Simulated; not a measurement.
# ZrN: phonon dispersion

ZrN (space group Fm3̄m, No. 225), with a = 4.559 Å. The phonons were computed with PBE+D3(BJ) by density-functional perturbation theory on 4 × 4 × 4 wavevectors, at the computed lattice constants. The density of states is smoothed a little.

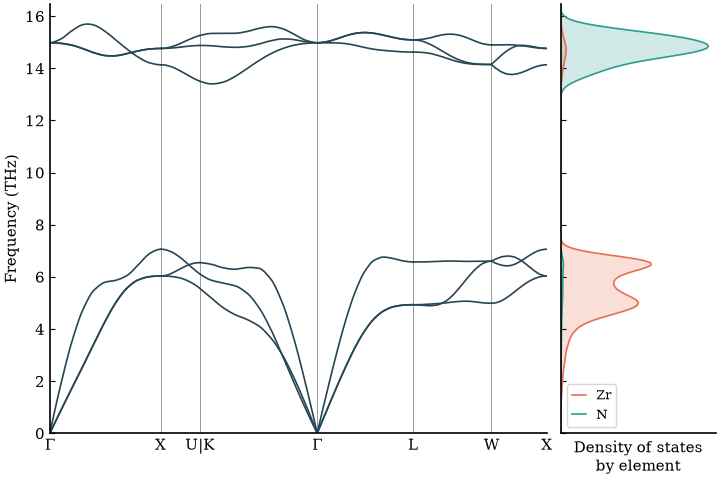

## Exercises

1. How many atoms does the primitive cell hold, judging by the number of branches?
2. What is the widest gap in the spectrum on these lines?
3. Which of the acoustic branches coincide along a line from Γ?
4. What is the highest frequency on the path, in THz and in cm⁻¹?

## Answers

1. Two: there are 6 branches, three for each atom.
2. It runs from 7.06 to 13.40 THz, with three branches below it.
3. Along Γ–X, for example, the two lowest branches coincide: they are the transverse acoustic pair, which reaches 6.03 THz at X.
4. 15.68 THz, which is 523 cm⁻¹.

Zr has most of the kinetic energy under the gap (about 95 %), N over it (about 95 %).

Cost of the run (DFPT phonons, PBE+D3(BJ), ZrN, 2 atoms, k-mesh 20×20×20, cutoff 420 eV, q-mesh 4×4×4): 20 min of wall time on 4 threads of Arm Neoverse N1, shared host.
